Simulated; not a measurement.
**BeAsH (singlet): one geometry, many settings at distance As1–Be2 = 1.884 Å**

Aim: run BeAsH (singlet) at one geometry under a spread of methods and options, and see what each costs and gives.

Method: the settings change from run to run; program: unnamed code, Gaussian basis.

16 further runs of the same task are left out: 6 for a known fault of the program, 1 for a mislabelled method, 8 that didn't finish, 1 set aside as unsound or not needed.

### Step 1. The geometry

The geometry derives from a PBE0/def2-TZVP stationary point (not a proven minimum). One bond is set to the value named and the two fragments are kept rigid. No spin-orbit coupling is included. The filled d shell of As may be among the frozen orbitals whatever the setting's name suggests; the logs give the count.

3 atoms, charge 0, spin multiplicity 1.

Atoms are counted from 1 here; the program's logs count them from 0.

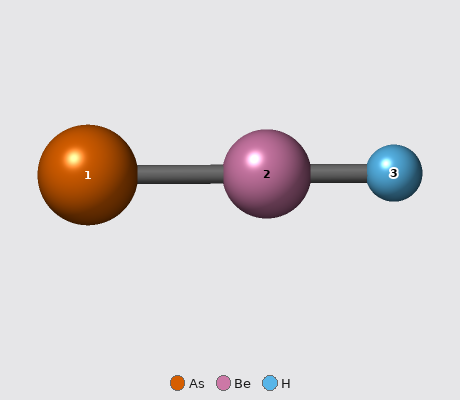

The geometry (arsenic orange, beryllium pink, hydrogen blue); atoms are numbered from 1 in the order of the file.

### Step 2. CASSCF(2,2)/def2-mTZVP

Input file in.yaml:

```yaml
crystal:
  periodic: [false, false, false]
  atoms:
    - {symbol: As, position_ang: [0.000000, 0.000000, 1.702367]}
    - {symbol: Be, position_ang: [0.000000, 0.000000, -0.181633]}
    - {symbol: H, position_ang: [0.000000, 0.000000, -1.520733]}
basis:
  gaussian: {orbitals: def2-mTZVP, fitting: {mean_field: def2-universal-jkfit}}
correlation: {active_space: {window: {electrons: 2, orbitals: 2}, states: [{multiplicity: 1, weights: [1, 1]}], root: 0}}
accuracy: high
scf: {lower_state_search: off}
output: {forces: true}
```

Command:

```
> dft run in.yaml --threads 1 --pin off --events-out ev --progress --plain --max-ram 2393MiB
```

The program printed:

```text
Functional definition: HF
  name "HF"
  cite "Fock, Z. Phys. 61, 126 (1930) doi:10.1007/BF01340294"
  parent pbe
  exchange = exact_x
  correlation = 0
these checks for a lower state are left out or cut short: stability, starts, cluster_reference, orbital_swaps, neighbouring_geometries, increment
335 factors; integrals over basis functions are off by at most 7.0e-1 eV
mean field evaluation 1: about -61206.5722 eV, gradient 9.4e0 eV
mean field evaluation 2: about -61207.0627 eV, gradient 2.7e0 eV
mean field evaluation 4: about -61207.1112 eV, gradient 2.6e-1 eV
mean field -61207.11157534 eV, -2249.3198627236 hartree, gradient 1.8e-8 eV, S^2 0.000000; 0 other end points of the search recorded, 0 dependent functions left out
reference -61207.11157534 eV, -2249.3198627236 hartree; 19, 19 occupied and 31, 31 virtual orbitals, 335 factors
state -61207.62372145 eV, -2249.3386837460 hartree
state -61207.62372145 eV, -2249.3386837460 hartree
the calculation of the forces begins
Total energy: -61207.62372145 eV, -2249.3386837460 hartree
Atom 0 at     0.000000     0.000000     1.702367 Å, force    -0.000000     0.000000     4.959386 eV/Å
Atom 1 at     0.000000     0.000000    -0.181633 Å, force     0.000000    -0.000000    -5.048725 eV/Å
Atom 2 at     0.000000     0.000000    -1.520733 Å, force    -0.000000     0.000000     0.089339 eV/Å
Dipole moment:     0.000000     0.000000     0.048493 e Å
Checks for a lower state left out: stability, starts, cluster_reference, orbital_swaps, neighbouring_geometries, increment
```

Wall time 1.5 s (1 thread of Intel Xeon at 2.50GHz, shared host).

From the report: 4 determinants; active occupations (of the averaged states) 1.00, 1.00.

### Step 3. MP2 on UHF/6-31G

Input file in.yaml:

```yaml
crystal:
  periodic: [false, false, false]
  atoms:
    - {symbol: As, position_ang: [0.000000, 0.000000, 1.702367]}
    - {symbol: Be, position_ang: [0.000000, 0.000000, -0.181633]}
    - {symbol: H, position_ang: [0.000000, 0.000000, -1.520733]}
basis:
  gaussian: {orbitals: 6-31G}
magnetization: {spin_polarized: true, initial_magnetization: 0}
correlation: {method: mp2, electrons: outside_noble_gas}
output: {forces: true}
```

The command is unchanged.

The program printed, cut to the lines that bear on the results:

```text
Functional definition: HF
  name "HF"
  cite "Fock, Z. Phys. 61, 126 (1930) doi:10.1007/BF01340294"
  parent pbe
[...]
407 factors; integrals over basis functions are off by at most 1.8e-4 eV
[...]
mean field -61198.78768398 eV, -2249.0139653579 hartree, gradient 6.6e-6 eV, S^2 1.000268; 13 other end points of the search recorded, 0 dependent functions left out
15 core orbitals not correlated: weight in the atoms' cores, before any rotation towards them, 0.999 or more for the frozen orbitals, at most 0.000 for the correlated occupied ones
reference -61198.78768398 eV, -2249.0139653579 hartree; 4, 4 occupied and 21, 21 virtual orbitals, 407 factors
second order -1.37301972 eV of doubles, -0.00000000 eV of singles
[...]
Total energy: -61200.16070369 eV, -2249.0644229018 hartree
Atom 0 at     0.000000     0.000000     1.702367 Å, force     0.000000    -0.000000     5.222145 eV/Å
Atom 1 at     0.000000     0.000000    -0.181633 Å, force    -0.000000     0.000000    -5.203300 eV/Å
Atom 2 at     0.000000     0.000000    -1.520733 Å, force    -0.000000     0.000000    -0.018846 eV/Å
Dipole moment:     0.000000    -0.000000    -0.015389 e Å
```

Wall time 7 s (1 thread of Intel Xeon at 2.50GHz, shared host).

From the report: ⟨S²⟩ of the determinant 1.000 (pure singlet: 0.00). The determinant is far from a pure spin state, so its energy mixes those of several spin states (harmless only where they are near-degenerate, as at dissociation).

### Step 4. CISD/cc-pVTZ-DK

Input file in.yaml:

```yaml
crystal:
  periodic: [false, false, false]
  atoms:
    - {symbol: As, position_ang: [0.000000, 0.000000, 1.702367]}
    - {symbol: Be, position_ang: [0.000000, 0.000000, -0.181633]}
    - {symbol: H, position_ang: [0.000000, 0.000000, -1.520733]}
basis:
  gaussian: {orbitals: cc-pVTZ-DK, fitting: {mean_field: def2-universal-jkfit}}
correlation: {active_space: {ras: {orbitals: [4, 0, 68], electrons: 8, max_holes: 2, max_particles: 2}, fixed_orbitals: true}}
scf: {lower_state_search: light}
```

Launched as before.

The program printed:

```text
Functional definition: HF
  name "HF"
  cite "Fock, Z. Phys. 61, 126 (1930) doi:10.1007/BF01340294"
  parent pbe
  exchange = exact_x
  correlation = 0
335 factors; integrals over basis functions are off by at most 1.1e0 eV
mean field evaluation 1: about -61882.6762 eV, gradient 9.8e0 eV
mean field evaluation 2: about -61883.2162 eV, gradient 2.9e0 eV
mean field evaluation 4: about -61883.2703 eV, gradient 2.2e-1 eV
mean field evaluation 8: about -61883.2662 eV, gradient 6.7e-1 eV
mean field evaluation 16: about -61883.2706 eV, gradient 7.6e-7 eV
mean field -61883.27063258 eV, -2274.1682497598 hartree, gradient 7.6e-7 eV, S^2 0.000000; 3 other end points of the search recorded, 0 dependent functions left out
reference -61883.27063258 eV, -2274.1682497598 hartree; 19, 19 occupied and 68, 68 virtual orbitals, 335 factors
state -61887.83975758 eV, -2274.3361620067 hartree
Total energy: -61887.83975758 eV, -2274.3361620067 hartree
Relativity: scalar
```

Wall time 8.5 s (1 thread of Intel Xeon at 2.50GHz, shared host).

From the report: 28,117 determinants.

### Step 5. BCCD/6-31G

Input file in.yaml:

```yaml
crystal:
  periodic: [false, false, false]
  atoms:
    - {symbol: As, position_ang: [0.000000, 0.000000, 1.702367]}
    - {symbol: Be, position_ang: [0.000000, 0.000000, -0.181633]}
    - {symbol: H, position_ang: [0.000000, 0.000000, -1.520733]}
basis:
  gaussian: {orbitals: 6-31G}
magnetization: {spin_polarized: false}
hamiltonian: {xc: {name: B3LYP}}
correlation: {method: bccd, electrons: valence}
scf: {lower_state_search: light}
```

Launched as before.

The program printed, cut to the lines that bear on the results:

```text
Functional definition: B3LYP
  name "B3LYP"
  cite "Stephens, Devlin, Chabalowski & Frisch, J. Phys. Chem. 98, 11623 (1994) doi:10.1021/j100096a001"
  cite "Becke, Phys. Rev. A 38, 3098 (1988) doi:10.1103/PhysRevA.38.3098"
  cite "Lee, Yang & Parr, Phys. Rev. B 37, 785 (1988) doi:10.1103/PhysRevB.37.785"
  cite "Vosko, Wilk & Nusair, Can. J. Phys. 58, 1200 (1980) doi:10.1139/p80-159"
[...]
407 factors; integrals over basis functions are off by at most 1.8e-4 eV
[...]
mean field -61247.36412352 eV, -2250.7991165850 hartree, gradient 1.3e-6 eV, S^2 0.000000; 2 other end points of the search recorded, 0 dependent functions left out; unrestricted orbitals would lower it
[...]
unrestricted determinant -61198.78768399 eV, -2249.0139653586 hartree, S^2 1.0003
9 core orbitals not correlated: weight in the atoms' cores, before any rotation towards them, 1.000 or more for the frozen orbitals, at most 0.000 for the correlated occupied ones
reference -61197.50177870 eV, -2248.9667092105 hartree; 10, 10 occupied and 21, 21 virtual orbitals, 407 factors
second order -5.77419665 eV of doubles, -0.15316433 eV of singles
cycle   1  -5.79780579 eV  change    1.2e-1 eV  update   6.3e-2
[...]
cycle  15  -6.08219267 eV  change   -2.2e-6 eV  update   4.0e-6
Total energy: -61203.58397137 eV, -2249.1902256686 hartree
```

Wall time 4.4 s (1 thread of Intel Xeon at 2.50GHz, shared host).

From the report: correlation -6.0822 eV; largest double amplitude 0.29.

### Step 6. MP2 on RHF/def2-SVPD

Input file in.yaml:

```yaml
crystal:
  periodic: [false, false, false]
  atoms:
    - {symbol: As, position_ang: [0.000000, 0.000000, 1.702367]}
    - {symbol: Be, position_ang: [0.000000, 0.000000, -0.181633]}
    - {symbol: H, position_ang: [0.000000, 0.000000, -1.520733]}
basis:
  gaussian: {orbitals: def2-SVPD, fitting: {mean_field: def2-universal-jkfit}}
magnetization: {spin_polarized: false}
correlation: {method: mp2, electrons: outside_noble_gas}
output: {forces: true}
```

The command is unchanged.

The program printed, cut to the lines that bear on the results:

```text
Functional definition: HF
  name "HF"
  cite "Fock, Z. Phys. 61, 126 (1930) doi:10.1007/BF01340294"
  parent pbe
[...]
335 factors; integrals over basis functions are off by at most 3.8e-1 eV
[...]
mean field -61199.32425827 eV, -2249.0336840995 hartree, gradient 2.8e-6 eV, S^2 0.000000; 2 other end points of the search recorded, 0 dependent functions left out; unrestricted orbitals would lower it
[...]
unrestricted determinant -61200.58863609 eV, -2249.0801491275 hartree, S^2 1.0197
15 core orbitals not correlated: weight in the atoms' cores, before any rotation towards them, 1.000 or more for the frozen orbitals, at most 0.000 for the correlated occupied ones
reference -61199.32425827 eV, -2249.0336840995 hartree; 4, 4 occupied and 39, 39 virtual orbitals, 335 factors
second order -3.08437642 eV of doubles, -0.00000000 eV of singles
[...]
Total energy: -61202.40863469 eV, -2249.1470328424 hartree
Atom 0 at     0.000000     0.000000     1.702367 Å, force    -0.000000    -0.000000     5.006253 eV/Å
Atom 1 at     0.000000     0.000000    -0.181633 Å, force     0.000000     0.000000    -5.202482 eV/Å
Atom 2 at     0.000000     0.000000    -1.520733 Å, force     0.000000     0.000000     0.196229 eV/Å
Dipole moment:     0.000000    -0.000000     0.135185 e Å
```

It took 2.7 s on 1 thread of Intel Xeon at 2.50GHz, shared host.

### Step 7. CASSCF(4,2)/STO-3G

Input file in.yaml:

```yaml
crystal:
  periodic: [false, false, false]
  atoms:
    - {symbol: As, position_ang: [0.000000, 0.000000, 1.702367]}
    - {symbol: Be, position_ang: [0.000000, 0.000000, -0.181633]}
    - {symbol: H, position_ang: [0.000000, 0.000000, -1.520733]}
basis:
  gaussian: {orbitals: STO-3G}
correlation: {active_space: {window: {electrons: 4, orbitals: 2}}}
```

Launched as before.

The program printed, cut to the lines that bear on the results:

```text
Functional definition: HF
  name "HF"
  cite "Fock, Z. Phys. 61, 126 (1930) doi:10.1007/BF01340294"
  parent pbe
[...]
240 factors; integrals over basis functions are off by at most 1.7e-3 eV
[...]
a density is far from that of the atoms, so the factors are made again for it
256 factors; integrals over basis functions are off by at most 3.1e-5 eV
[...]
mean field -60524.19389912 eV, -2224.2231010204 hartree, gradient 1.2e-6 eV, S^2 0.000000; 7 other end points of the search recorded, 0 dependent functions left out
reference -60524.19389912 eV, -2224.2231010204 hartree; 19, 19 occupied and 5, 5 virtual orbitals, 256 factors
state -60524.19389912 eV, -2224.2231010204 hartree
Total energy: -60524.19389912 eV, -2224.2231010204 hartree
```

Wall time 7 s (1 thread of Intel Xeon at 2.50GHz, shared host).

From the report: 1 determinant; active occupations 2.00, 2.00. With so small a space the active step adds no correlation: the energy is the mean field's.

### Step 8. CISD/6-31G

Edit in.yaml of step 7 so:

```diff
@@ -7,3 +7,3 @@
 basis:
-  gaussian: {orbitals: STO-3G}
-correlation: {active_space: {window: {electrons: 4, orbitals: 2}}}
+  gaussian: {orbitals: 6-31G}
+correlation: {active_space: {ras: {orbitals: [19, 0, 21], electrons: 38, max_holes: 2, max_particles: 2}, fixed_orbitals: true}}
```

The command is unchanged.

The program printed:

```text
Functional definition: HF
  name "HF"
  cite "Fock, Z. Phys. 61, 126 (1930) doi:10.1007/BF01340294"
  parent pbe
  exchange = exact_x
  correlation = 0
407 factors; integrals over basis functions are off by at most 1.8e-4 eV
mean field evaluation 1: about -61197.0777 eV, gradient 9.2e0 eV
mean field evaluation 2: about -61197.1866 eV, gradient 9.6e0 eV
mean field evaluation 4: about -61197.7467 eV, gradient 6.8e-1 eV
mean field evaluation 8: about -61197.7487 eV, gradient 6.8e-4 eV
mean field evaluation 16: about -61197.7487 eV, gradient 4.0e-3 eV
mean field evaluation 32: about -61197.7473 eV, gradient 3.3e-1 eV
mean field -61197.74869592 eV, -2248.9757832510 hartree, gradient 2.4e-6 eV, S^2 0.000000; 3 other end points of the search recorded, 0 dependent functions left out
reference -61197.74869592 eV, -2248.9757832510 hartree; 19, 19 occupied and 21, 21 virtual orbitals, 407 factors
state -61204.42725206 eV, -2249.2212156625 hartree
Total energy: -61204.42725206 eV, -2249.2212156625 hartree
```

Wall time 49 s (1 thread of Intel Xeon at 2.50GHz, shared host).

From the report: 64,550 determinants.

### Step 9. MP2 on RHF/def2-TZVP

Input file in.yaml:

```yaml
crystal:
  periodic: [false, false, false]
  atoms:
    - {symbol: As, position_ang: [0.000000, 0.000000, 1.702367]}
    - {symbol: Be, position_ang: [0.000000, 0.000000, -0.181633]}
    - {symbol: H, position_ang: [0.000000, 0.000000, -1.520733]}
basis:
  gaussian: {orbitals: def2-TZVP}
magnetization: {spin_polarized: false}
correlation: {method: mp2, electrons: outside_noble_gas}
accuracy: high
output: {forces: true}
```

Same command.

The program printed, cut to the lines that bear on the results:

```text
Functional definition: HF
  name "HF"
  cite "Fock, Z. Phys. 61, 126 (1930) doi:10.1007/BF01340294"
  parent pbe
[...]
1018 factors; integrals over basis functions are off by at most 4.7e-9 eV
[...]
mean field -61207.34012039 eV, -2249.3282615991 hartree, gradient 1.2e-8 eV, S^2 0.000000; 2 other end points of the search recorded, 0 dependent functions left out; unrestricted orbitals would lower it
unrestricted determinant -61208.62679227 eV, -2249.3755459184 hartree, S^2 1.0235
15 core orbitals not correlated: weight in the atoms' cores, before any rotation towards them, 1.000 or more for the frozen orbitals, at most 0.000 for the correlated occupied ones
reference -61207.34012039 eV, -2249.3282615991 hartree; 4, 4 occupied and 54, 54 virtual orbitals, 1018 factors
second order -3.81652415 eV of doubles, -0.00000000 eV of singles
[...]
Total energy: -61211.15664454 eV, -2249.4685162746 hartree
Atom 0 at     0.000000     0.000000     1.702367 Å, force    -0.000000    -0.000000     4.774632 eV/Å
Atom 1 at     0.000000     0.000000    -0.181633 Å, force     0.000000     0.000000    -4.856129 eV/Å
Atom 2 at     0.000000     0.000000    -1.520733 Å, force    -0.000000    -0.000000     0.081496 eV/Å
Dipole moment:    -0.000000     0.000000     0.132504 e Å
```

Wall time 11 s (1 thread of Intel Xeon at 2.50GHz, shared host).

### Step 10. CISD/pcseg-2

Input file in.yaml:

```yaml
crystal:
  periodic: [false, false, false]
  atoms:
    - {symbol: As, position_ang: [0.000000, 0.000000, 1.702367]}
    - {symbol: Be, position_ang: [0.000000, 0.000000, -0.181633]}
    - {symbol: H, position_ang: [0.000000, 0.000000, -1.520733]}
basis:
  gaussian: {orbitals: pcseg-2}
correlation: {active_space: {ras: {orbitals: [9, 0, 53], electrons: 18, max_holes: 2, max_particles: 2}, fixed_orbitals: true}}
```

Launched as before.

The program printed:

```text
Functional definition: HF
  name "HF"
  cite "Fock, Z. Phys. 61, 126 (1930) doi:10.1007/BF01340294"
  parent pbe
  exchange = exact_x
  correlation = 0
524 factors; integrals over basis functions are off by at most 9.5e-4 eV
mean field evaluation 1: about -61206.8317 eV, gradient 9.8e0 eV
mean field evaluation 2: about -61207.0720 eV, gradient 1.1e1 eV
mean field evaluation 4: about -61207.7390 eV, gradient 7.2e-1 eV
mean field evaluation 8: about -61207.7423 eV, gradient 6.8e-2 eV
mean field evaluation 16: about -61207.0119 eV, gradient 1.1e1 eV
mean field evaluation 32: about -61207.7424 eV, gradient 9.8e-3 eV
mean field evaluation 64: about -61207.7424 eV, gradient 3.0e-6 eV
mean field -61207.74240154 eV, -2249.3430451588 hartree, gradient 3.0e-6 eV, S^2 0.000000; 6 other end points of the search recorded, 0 dependent functions left out
reference -61207.74240154 eV, -2249.3430451588 hartree; 19, 19 occupied and 53, 53 virtual orbitals, 524 factors
state -61213.74663284 eV, -2249.5636965892 hartree
Total energy: -61213.74663284 eV, -2249.5636965892 hartree
```

It took 23 s on 1 thread of Intel Xeon at 2.50GHz, shared host.

From the report: 163,900 determinants.

### Step 11. All runs side by side

```
                                             level         correlated  functions  energy (eV)   time
CASSCF(2,2)/def2-mTZVP (lowest root of an average)                            50  -61207.6237  1.5 s
                                  MP2 on UHF/6-31G  outside noble gas         40  -61200.1607    7 s
                                   CISD/cc-pVTZ-DK  outside noble gas         87  -61887.8398  8.5 s
                    BCCD/6-31G (on B3LYP orbitals)            valence         40  -61203.5840  4.4 s
                              MP2 on RHF/def2-SVPD  outside noble gas         58  -61202.4086  2.7 s
                                CASSCF(4,2)/STO-3G                            24  -60524.1939    7 s
                                        CISD/6-31G                all         40  -61204.4273   49 s
                              MP2 on RHF/def2-TZVP  outside noble gas         73  -61211.1566   11 s
                                      CISD/pcseg-2            valence         72  -61213.7466   23 s
```

### Step 12. Outcome

| quantity | value |
| --- | --- |
| runs | 9 |
| quickest | CASSCF(2,2)/def2-mTZVP (lowest root of an average), 1.5 s |
| slowest | CISD/6-31G, 49 s |

What this shows: Total energies in different bases, with other cores or another treatment of relativity can't be set against each other. CISD/6-31G took 34 times as long as CASSCF(2,2)/def2-mTZVP (lowest root of an average); the jobs differ in more than the method.
